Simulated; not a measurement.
# Sb2S3 (Stibnite): spin-orbit coupling beyond the local functionals

How far does spin-orbit coupling move the gap of Sb2S3 (Stibnite)?

Calculated with the unnamed code; density functionals with and without spin-orbit coupling, plane waves, PAW.

**Experimental background.**

- Gap 1.71 ± 0.03 eV: optical gap, Tauc plot assuming direct allowed transition; UV-vis reflectance, Kubelka-Munk and Tauc plot; powder (crystalline rods about 5.4 um long and 1 um wide, hot-injection synthesis at 150 C for 30 h, dispersed in isop) (“Revealing the formation mechanism and band gap tuning of Sb2S3 nanoparticles”, 2021, pmc:8450970).

- Gap 1.7 eV: optical absorption onset; optical absorption; bulk crystal (130 nm flake exfoliated from a vapor-transport-grown single crystal) (“Ultrafast self-trapping of photoexcited carriers sets the upper limit on antimony trisulfide photovoltaic devices”, 2019, pmc:6778121).

- Gap 1.65 eV: optical absorption onset; optical absorption; film (160 nm hydrothermal polycrystalline film on CdS/FTO) (“Ultrafast self-trapping of photoexcited carriers sets the upper limit on antimony trisulfide photovoltaic devices”, 2019, pmc:6778121).

- Gap 1.73 eV: optical gap; UV-visible absorption, Kubelka-Munk analysis; bulk crystal (natural single crystal) (“Phase transition mechanism and bandgap engineering of Sb2S3 at gigapascal pressures”, 2021, pmc:9814834).

## (1) The structure

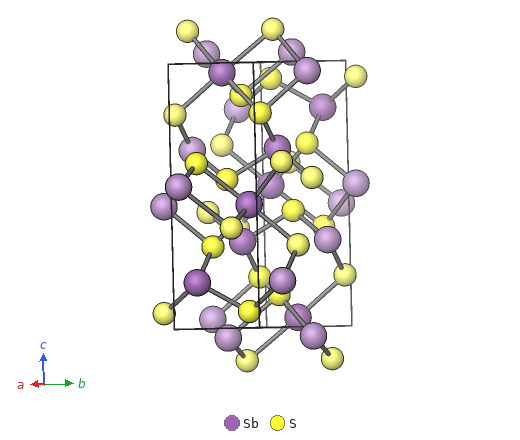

The starting structure, seen slightly off an axis (antimony purple, sulfur yellow). Some periodic images of atoms are drawn too.

The cell and positions come from the Crystallography Open Database and are kept as given unless a step says otherwise. Spin-orbit coupling is left out unless a step names it. The default PAW set here is soft_2. Its files were made with PBE.

## (2) HSE06, 2×4×2 mesh

This step: DFT, HSE06, plane waves, PAW.

File input.yaml:

```yaml
crystal:
  lattice:
    - [11.311, 0.0, 0.0]
    - [0.0, 3.8389, 0.0]
    - [0.0, 0.0, 11.223]
  atoms:
    - { symbol: Sb, position: [0.47061, 0.25, 0.32595] }
    - { symbol: Sb, position: [0.02939, 0.75, 0.82595] }
    - { symbol: Sb, position: [0.97061, 0.25, 0.17405] }
    - { symbol: Sb, position: [0.52939, 0.75, 0.67405] }
    - { symbol: Sb, position: [0.35059, 0.75, 0.03602] }
    - { symbol: Sb, position: [0.14941, 0.25, 0.53602] }
    - { symbol: Sb, position: [0.85059, 0.75, 0.46398] }
    - { symbol: Sb, position: [0.64941, 0.25, 0.96398] }
    - { symbol: S, position: [0.29214, 0.25, 0.19181] }
    - { symbol: S, position: [0.20786, 0.75, 0.69181] }
    - { symbol: S, position: [0.79214, 0.25, 0.30819] }
    - { symbol: S, position: [0.70786, 0.75, 0.80819] }
    - { symbol: S, position: [0.5498, 0.75, 0.123] }
    - { symbol: S, position: [0.9502, 0.25, 0.623] }
    - { symbol: S, position: [0.0498, 0.75, 0.377] }
    - { symbol: S, position: [0.4502, 0.25, 0.877] }
    - { symbol: S, position: [0.3751, 0.75, 0.4389] }
    - { symbol: S, position: [0.1249, 0.25, 0.9389] }
    - { symbol: S, position: [0.8751, 0.75, 0.0611] }
    - { symbol: S, position: [0.6249, 0.25, 0.5611] }
kpoints:
  mp_grid: { grid: [2, 4, 2] }
  band_path:
    path:
      - [0.0, 0.0, 0.0]
      - [0.5, 0.0, 0.0]
      - [0.5, 0.5, 0.0]
      - [0.0, 0.5, 0.0]
      - [0.0, 0.0, 0.5]
      - [0.5, 0.0, 0.5]
      - [0.5, 0.5, 0.5]
      - [0.0, 0.5, 0.5]
      - [0.0, 0.0, 0.45]
    npoints: 1
hamiltonian:
  xc: hse06
scf:
  occupations: { method: fixed }
  n_extra_bands: 10
output:
  eigenvalues: true
  write_density: true
  write_potential: true
  elf: true
  volumetric_format: npy
```

Launch:

```sh
$ dft run input.yaml --threads 3 --pin off --max-ram 92160MiB --backend cuda --events-out ev --progress --plain --runs-dir out --devices 1 --max-vram 13GiB
```

Numbers of over 12 decimals in the logs are rounded to 6 here.

The program printed:

```text
scf.n_extra_bands = 10 over 96 filled bands (N_el = 192.0): the run solves 106 bands
GPUs: using 1 of 1 available (devices: 1).
Engine: dft, x86_64-unknown-linux-gnu
Pseudopotentials: kind: paw
Pseudopotential: Sb, paw, valence charge 15, recommended cutoff 420 eV (normal), Sb.paw
Pseudopotential: S, paw, valence charge 6, recommended cutoff 420 eV (normal), S.paw
Functional definition: HSE06
  parameter a = 0.25
  parameter omega = 0.11/bohr
  exchange = pbe_x - a*pbe_x_sr(omega) + a*exact_x_sr(omega)
  correlation = pbe_c
davidson cushion auto → on  (no smearing: the cushion is to keep the highest requested band from converging to the state above it; pin scf.eigensolver.cushion to override)
device memory: the entry about to start is reckoned to put 5.4 GiB on a device that reports 27.2 GiB free (of which the cap on the GPU budget leaves the run 13.0 GiB)
GPU FFT provider: cuFFT
GPU libraries: cuBLAS 13.8.2, cuFFT 12.4.0, cuSOLVER 12.3.4
Crystal: 20 atoms, lattice volume = 487.323 Å³
Basis set: ecut = 420 eV, 9525 PW (Γ)
Bands: 106, of which v1, the nominal top of the filled ones, is band 96 counted from 1 (95 counted from 0)
Symmetry: 8 space group operations
Space group: Pnma (ITA 62), of the structure as read, at distance tolerance 7.9e-5 Å
k-points: 12 of 16
Non-local potential: Sb, projectors of the file, l = 0: 2, l = 1: 2, l = 2: 2, l = 3: 2
Non-local potential: S, projectors of the file, l = 0: 2, l = 1: 2, l = 2: 2
PAW form: soft (Blöchl's): semilocal exchange-correlation on the pseudo side does not see the compensation charge
PAW frozen core: Sb, regenerated for the run's functional, and the local potential with it (the file was generated under x = pbe(κ = 0.804, μ = 0.219515), c = pbe(β = 0.066725))
PAW frozen core: S, regenerated for the run's functional, and the local potential with it (the file was generated under x = pbe(κ = 0.804, μ = 0.219515), c = pbe(β = 0.066725))
PAW one-centre angular grid: Sb, 590 points (default); XC on 64 Gauss nodes
PAW one-centre angular grid: S, 110 points (default); XC on 64 Gauss nodes
Initial density: superposition of atomic densities (neutral atoms: chi_scale 0, normalization atom), corrected by the library's trained network
Initial wavefunctions: pseudopotential atomic-orbital guess
GPU buffer pool allocated for 172800 grid points (all kernels)
GPU transforms: local potential and band sums: pruned to the plane-wave sphere, on 75×25×75
Functional: x = pbe(κ = 0.804, μ = 0.219515), c = pbe(β = 0.066725), warm-up for x = pbe(κ = 0.804, μ = 0.219515) + 0.25 (exact − pbe) at short range (hse, ω = 0.207870 Å⁻¹), c = pbe(β = 0.066725); HSE06 as pw.x's `hse` composes it (authors' and Libxc's form: `xc: wpbeh`)
[...]
SCF iter   1: F=—  HF=-62745.111920 eV  |F-HF|=—  |Δ(HF+E_count)|=         —  Δρ=6.18e-5  dr2=2.63e-5  ethr=1.58e-6  ⟨swp⟩=3.0  Hψ=2893  notcnv=0
preconditioner: auto → none  [insulator: Δε(μ)=1.816 eV  Ē_g=9.234 eV  n_scr=110 (ndim 8)  ℏωp=17.8 eV  f_vac=0.025]
SCF iter   2: F=—  HF=-62745.111936 eV  |F-HF|=—  |Δ(HF+E_count)|=   1.60e-5  Δρ=3.59e-5  dr2=8.53e-6  ethr=1.17e-8  ⟨swp⟩=4.6  Hψ=4278  notcnv=0
iter 3 solved again at ethr=2.15e-10 eV; its pass at ethr=3.75e-9 eV (dr2=4.12e-7 eV) is discarded
SCF iter   3: F=—  HF=-62745.111934 eV  |F-HF|=—  |Δ(HF+E_count)|=   1.92e-6  Δρ=1.25e-5  dr2=4.82e-7  ethr=2.15e-10  ⟨swp⟩=3.0  Hψ=5937  notcnv=0
SCF iter   4: F=—  HF=-62745.111935 eV  |F-HF|=—  |Δ(HF+E_count)|=   8.83e-7  Δρ=4.91e-6  dr2=1.48e-7  ethr=2.13e-10  ⟨swp⟩=6.2  Hψ=3686  notcnv=0  defer=6
SCF iter   5: F=-62745.111935 eV  HF=-62745.111935 eV  |F-HF|=1.46e-8  |Δ(HF+E_count)|=   2.42e-8  Δρ=1.49e-6  dr2=5.53e-8  ethr=7.52e-11  ⟨swp⟩=3.0  Hψ=3311  notcnv=0
SCF 3 converged in 5 iterations: F = -62745.111935 eV  dr2 = 5.53e-8
[...]
hybrid outer 2: dexx = +2.038e-5 eV, tail = 2.80e-7 eV, Δε = 2.05e-3 eV (about 6.58e-5 eV left of the loop's levels)
the search or the solves at the SCF's close seem to have found levels that the self-consistency loop had missed (the run counts 2). By its estimate they hold under 1e-12 electrons; where the run keeps them, the occupations were computed again with them
device memory: the entry about to start is reckoned to put 2.1 GiB on a device that reports 26.2 GiB free (of which the cap on the GPU budget leaves the run 13.0 GiB)
NSCF: frozen V_eff on 9 k-points
hybrid SCF converged: 2 outer / 12 inner (+5 warm-up), last move |dexx| = 2.04e-5 eV, tail = 2.80e-7 eV
Stability not checked: this state was not tested for a lower state beside it, because the functional holds exact exchange (a hybrid, or Hartree-Fock), whose exchange loop this test does not read (fock_operator; see scf.lower_state_search)
Free energy (F): -62745.111933 eV
Frozen-core exchange: fock
Harris-Foulkes:  -62745.111933 eV  (|F-HF|=1.46e-8)
Internal energy: -62745.111933 eV  (E = F + TS)
E sigma→0 (E₀):  -62745.111933 eV
Fermi energy:    6.923356 eV
--- Per-component energies (eV) ---
  E_band       = -1878.820061
  E_kinetic    = 2918.403708
  E_local      = -15896.135360  (includes V_loc(G=0)·N_el)
  E_nonlocal   = 3231.882225
  E_hartree    = 7006.487288
  E_xc         = -1824.044042
  E_vxc        = -1462.130019  (∫ρ·V_xc dr)
  E_exx        = -458.495760  (= α·E_x^exact, valence–valence)
  E_paw        = -43828.356205  (= ΣΔE_a)
  E_vpaw       = -3766.817805  (= ΣTr[D̂ρ^β])
  E_aug_tail   = 0.000008  (compensation charges beyond the density's cutoff)
  E_ewald      = -13893.936097
  E_core_change = -0.917698  (= ΣΔE_core)
  E_smearing   = -0.000000  (= −TS)
  E_closure    = -0.000000  (closes the sum)
  Σ components = -62745.111933   (vs F -62745.111933, Δ=0.00e0)
--- Band table (eV; the first three rows and the last of 12) ---
  k-point 0: bands = [... 92 lower, 6.5816, 6.5838, 6.6550, 6.9234, 8.8227, 8.9628, 9.0442, 9.2821, ... 6 higher]
  k-point 1: bands = [... 92 lower, 6.5923, 6.5923, 6.7390, 6.7390, 8.7392, 8.7392, 9.5884, 9.5884, ... 6 higher]
  k-point 2: bands = [... 92 lower, 6.1439, 6.3169, 6.3360, 6.4821, 8.9960, 9.5857, 9.8290, 10.0536, ... 6 higher]
  k-point 11: bands = [... 92 lower, 5.9042, 5.9042, 5.9042, 5.9042, 9.5563, 9.5563, 9.5563, 9.5563, ... 6 higher]
```

It took 1.9 min on 1 × NVIDIA H100 80GB HBM3 (shared by 6 runs) with 3 threads of AMD EPYC 7R13 (Zen 3), shared host; peak memory 2.2 GiB; 4 min of CPU time.

In the SCF lines HF is the Harris–Foulkes energy and dr2 the Hartree energy of the density residual, in eV; the loop may stop once dr2 is under the threshold and the program's other checks hold. Hψ counts applications of the Hamiltonian.

Numbers from this step:

```yaml
gap: 1.816 eV
valence_top_at: Γ
conduction_bottom_at: Z
least_direct_gap: 1.899 eV
exact_exchange_fraction: 0.25
```

The gap is indirect, with the least direct gap 0.08 eV higher.

## (3) HSE06+SOC, 2×4×2 mesh

The many-body steps leave out spin-orbit coupling, so its effect is taken from a two-component run, with twice the bands.

This step: DFT, HSE06 with spin-orbit coupling, plane waves, PAW.

Edit input.yaml of step 2 so:

```diff
@@ -44,8 +44,7 @@
   occupations: { method: fixed }
-  n_extra_bands: 10
+  n_extra_bands: 20
+magnetization:
+  noncollinear: true
+  spin_orbit: true
 output:
   eigenvalues: true
-  write_density: true
-  write_potential: true
-  elf: true
-  volumetric_format: npy
```

The program printed:

```text
[...]
GPUs: using 1 of 1 available (devices: 1).
[...]
non-collinear run that drives no moment, with spin-orbit: no starting moment large enough to seed its density (crystal.atoms[].spin), no starting occupations that ask for one, no magnetisation constraint and no magnetic field, so the semilocal B_xc is pinned to zero
[...]
GPU FFT provider: cuFFT
GPU libraries: cuBLAS 13.8.2, cuFFT 12.4.0, cuSOLVER 12.3.4
Crystal: 20 atoms, lattice volume = 487.323 Å³
Basis set: ecut = 420 eV, 9525 PW (Γ)
Bands: 212, of which v1, the nominal top of the filled ones, is band 192 counted from 1 (191 counted from 0)
Symmetry: 8 space group operations + 8 with time reversal
[...]
k-points: 12 of 16
Projection manifold: j_resolved (fully-relativistic pseudo-atomic orbitals)
[...]
GPU buffer pool allocated for 172800 grid points (all kernels)
[...]
SCF iter   1: F=—  HF=-62725.491166 eV  |F-HF|=—  |Δ(HF+E_count)|=         —  Δρ=2.86e-2  dr2=4.62e0  dr2_m=0.00e0 (ungated)  ethr=1.00e-1  |M|=0.00e0 ∫|m|=0.00e0 μB  |m|>n=0.0e0 m-floor=0.0e0 τ_xc=0.0e0  β_m=0.30  ⟨swp⟩=3.8  Hψ=9539  notcnv=0
[...]
SCF iter   7: F=-62724.877185 eV  HF=-62724.877252 eV  |F-HF|=6.70e-5  |Δ(HF+E_count)|=   9.01e-5  Δρ=1.70e-4  dr2=1.43e-4  dr2_m=0.00e0 (ungated)  ethr=7.49e-8  |M|=0.00e0 ∫|m|=0.00e0 μB  |m|>n=0.0e0 m-floor=0.0e0 τ_xc=0.0e0  ⟨swp⟩=3.1  Hψ=12844  notcnv=0
SCF 1 stopped early in 7 iterations: F = -62724.877185 eV  dr2 = 1.43e-4
[...]
GPU FFT provider: cuFFT
GPU libraries: cuBLAS 13.8.2, cuFFT 12.4.0, cuSOLVER 12.3.4
Projection manifold: j_resolved (fully-relativistic pseudo-atomic orbitals)
[...]
GPU buffer pool allocated for 172800 grid points (all kernels)
[...]
Frozen-core exchange: fock
SCF iter   1: F=—  HF=-62727.775270 eV  |F-HF|=—  |Δ(HF+E_count)|=         —  Δρ=4.73e-3  dr2=1.08e-1  dr2_m=0.00e0 (ungated)  ethr=7.44e-7  |M|=0.00e0 ∫|m|=0.00e0 μB  |m|>n=0.0e0 m-floor=0.0e0 τ_xc=0.0e0  β_m=0.30  ⟨swp⟩=7.6  Hψ=14422  notcnv=0
[...]
SCF iter   6: F=-62727.805534 eV  HF=-62727.805546 eV  |F-HF|=1.16e-5  |Δ(HF+E_count)|=   5.70e-5  Δρ=1.21e-4  dr2=7.69e-5  dr2_m=0.00e0 (ungated)  ethr=1.25e-7  |M|=0.00e0 ∫|m|=0.00e0 μB  |m|>n=0.0e0 m-floor=0.0e0 τ_xc=0.0e0  ⟨swp⟩=2.3  Hψ=5615  notcnv=0
SCF 2 stopped early in 6 iterations: F = -62727.805534 eV  dr2 = 7.69e-5
[...]
hybrid outer 1: dexx = +8.271e-2 eV, tail = 6.70e-4 eV
GPU FFT provider: cuFFT
GPU libraries: cuBLAS 13.8.2, cuFFT 12.4.0, cuSOLVER 12.3.4
Projection manifold: j_resolved (fully-relativistic pseudo-atomic orbitals)
GPU buffer pool allocated for 172800 grid points (all kernels)
[...]
Frozen-core exchange: fock
SCF iter   1: F=—  HF=-62727.801569 eV  |F-HF|=—  |Δ(HF+E_count)|=         —  Δρ=7.76e-5  dr2=7.05e-5  dr2_m=0.00e0 (ungated)  ethr=1.75e-6  |M|=0.00e0 ∫|m|=0.00e0 μB  |m|>n=0.0e0 m-floor=0.0e0 τ_xc=0.0e0  β_m=0.30  ⟨swp⟩=3.0  Hψ=5724  notcnv=0
[...]
SCF iter   6: F=-62727.801577 eV  HF=-62727.801577 eV  |F-HF|=2.95e-9  |Δ(HF+E_count)|=   4.02e-8  Δρ=1.26e-6  dr2=1.94e-8  dr2_m=0.00e0 (ungated)  ethr=7.61e-11  |M|=0.00e0 ∫|m|=0.00e0 μB  |m|>n=0.0e0 m-floor=0.0e0 τ_xc=0.0e0  ⟨swp⟩=3.0  Hψ=6253  notcnv=0
SCF 3 converged in 6 iterations: F = -62727.801577 eV  dr2 = 1.94e-8
[...]
NSCF: frozen V_eff on 9 k-points
[...]
Magnetization: |M| = 0.0000 μB,  M = (+0.0000, +0.0000, +0.0000) μB
Absolute magnetization: 0.0000 μB (∫|m|)
  site 0: m = (+0.0000, +0.0000, +0.0000) μB, |m| = 0.0000 μB  (R = 1.04 Å)
  site 1: m = (+0.0000, +0.0000, +0.0000) μB, |m| = 0.0000 μB  (R = 1.04 Å)
  site 2: m = (+0.0000, +0.0000, +0.0000) μB, |m| = 0.0000 μB  (R = 1.04 Å)
  site 3: m = (+0.0000, +0.0000, +0.0000) μB, |m| = 0.0000 μB  (R = 1.04 Å)
  site 4: m = (+0.0000, +0.0000, +0.0000) μB, |m| = 0.0000 μB  (R = 1.01 Å)
  site 5: m = (+0.0000, +0.0000, +0.0000) μB, |m| = 0.0000 μB  (R = 1.01 Å)
  site 6: m = (+0.0000, +0.0000, +0.0000) μB, |m| = 0.0000 μB  (R = 1.01 Å)
  site 7: m = (+0.0000, +0.0000, +0.0000) μB, |m| = 0.0000 μB  (R = 1.01 Å)
[...]
site 16: m = (+0.0000, +0.0000, +0.0000) μB, |m| = 0.0000 μB  (R = 1.05 Å)
  site 17: m = (+0.0000, +0.0000, +0.0000) μB, |m| = 0.0000 μB  (R = 1.05 Å)
  site 18: m = (+0.0000, +0.0000, +0.0000) μB, |m| = 0.0000 μB  (R = 1.05 Å)
  site 19: m = (+0.0000, +0.0000, +0.0000) μB, |m| = 0.0000 μB  (R = 1.05 Å)
Free energy (F): -62727.801575 eV
Frozen-core exchange: fock
[...]
Internal energy: -62727.801575 eV  (E = F + TS)
E sigma→0 (E₀):  -62727.801575 eV
Fermi energy:    6.924309 eV
[...]
--- Band table (eV; the first three rows and the last of 12) ---
  k-point 0: bands = [... 188 lower, 6.6554, 6.6554, 6.9243, 6.9243, 8.7082, 8.7082, 8.9846, 8.9846, ... 16 higher]
  k-point 1: bands = [... 188 lower, 6.7383, 6.7383, 6.7383, 6.7383, 8.6951, 8.6951, 8.6951, 8.6951, ... 16 higher]
  k-point 2: bands = [... 188 lower, 6.3343, 6.3343, 6.4802, 6.4802, 8.9679, 8.9679, 9.5136, 9.5136, ... 16 higher]
  k-point 11: bands = [... 188 lower, 5.9057, 5.9057, 5.9057, 5.9057, 9.4778, 9.4778, 9.4778, 9.4778, ... 16 higher]
```

Run time: 11 min. Hardware: 1 × NVIDIA H100 80GB HBM3 (shared by 6 runs) with 3 threads; peak memory 12 GiB.

This step gave:

| Quantity | Value |
| --- | --- |
| gap | 1.757 eV |
| valence top at | Γ |
| conduction bottom at | k = (0.000, 0.000, 0.450) |
| least direct gap | 1.784 eV |
| exact-exchange fraction | 0.25 |

The gap stands −0.06 eV against HSE06.

## (4) Together

Times are wall times on 1 × NVIDIA H100 80GB HBM3 (shared by 6 runs) with 3 threads of AMD EPYC 7R13 (Zen 3), shared host, good to a factor of about two.

```csv
level,gap (eV),with coupling (eV),change (eV),time,with coupling
HSE06,1.82,1.76,−0.06,1.9 min,11 min
```

## (5) Results

```json
{
 "HSE06": "1.82 eV",
 "HSE06+SOC": "1.76 eV"
}
```

What this shows: Spin-orbit coupling changes the gap by −0.06 eV and the least direct gap by −0.12 eV. Against experiment, by HSE06+SOC: the direct gap of 1.78 eV lies +0.07 eV from the measured 1.71 ± 0.03 eV (direct, 2021); the gap of 1.76 eV lies +0.06 eV from the measured 1.7 eV (optical, 2019); the gap of 1.76 eV lies +0.11 eV from the measured 1.65 eV (optical, 2019); the gap of 1.76 eV lies +0.03 eV from the measured 1.73 eV (optical, 2021). An exciton line or allowed optical edge lies below the quasiparticle gap by the binding energy; a forbidden edge can push the onset above it. The lattice is static and excitons are left out.

[Paths, hosts, dates, memory and timing lines, banners, echoed tables and standing remarks are left out of the program output.]

[Logs are printed without paths, hosts, clocks, repeated set-up lines and the standing remarks that a program may print on its own settings, such as how far it seeks lower states.]

[Runs of the session that timed out or met a known fault of the program may be left out.]

[Cells called generated may have been cut or substituted from an entry of the Crystallography Open Database or the Materials Project.]

[Hosts, paths, dates, database ids (printed as entryN), source tags and the programs' standing remarks are cut or masked in the printed files.]
